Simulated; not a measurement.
# Phonon dispersion of MgO

Periclase (MgO, space group Fm3̄m, No. 225), with a = 4.214 Å. The phonons were computed with PBEsol by density-functional perturbation theory on 4 × 4 × 4 wavevectors (a plane-wave cutoff of 420 eV and 12 × 12 × 12 k-points), at the computed lattice constants. The density of states beside it is slightly smoothed.

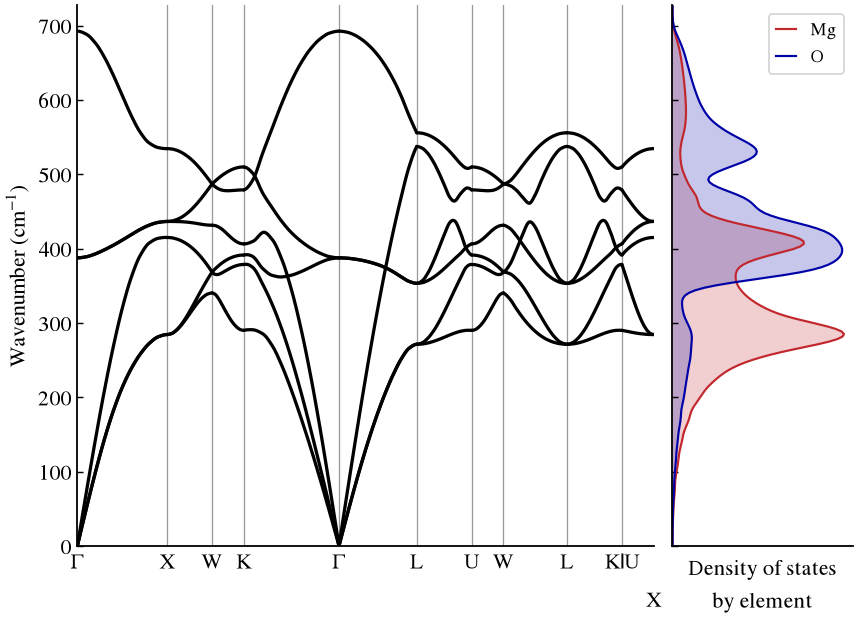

The primitive cell holds two atoms, which makes six branches: three acoustic ones and three optical ones. In the lowest 30 % of the frequency range Mg has 67 % of the density of states, in the highest quarter O has 77 %. The density of states peaks near 406 cm⁻¹; half of all modes lie below 392 cm⁻¹. The LO–TO splitting is included. It puts the highest mode at Γ, approached from X, at 692 cm⁻¹; without it all modes there would lie at 388 cm⁻¹ or below.

| point | frequencies (cm⁻¹) |
| --- | --- |
| Γ | 0.0 (3×), 388 (2×), 692 |
| X | 284 (2×), 415, 436 (2×), 534 |
| W | 340, 368 (2×), 431, 487 (2×) |
| K | 290, 379, 391, 406, 479, 510 |
| L | 271 (2×), 353 (2×), 537, 556 |
| U | 290, 379, 391, 406, 479, 510 |

Cost of the run (DFPT phonons, PBEsol, MgO, 2 atoms, k-mesh 12×12×12, cutoff 420 eV, q-mesh 4×4×4): 3.9 s of wall time on 1 × NVIDIA GB200 with 16 threads of Arm Neoverse V2, shared host.
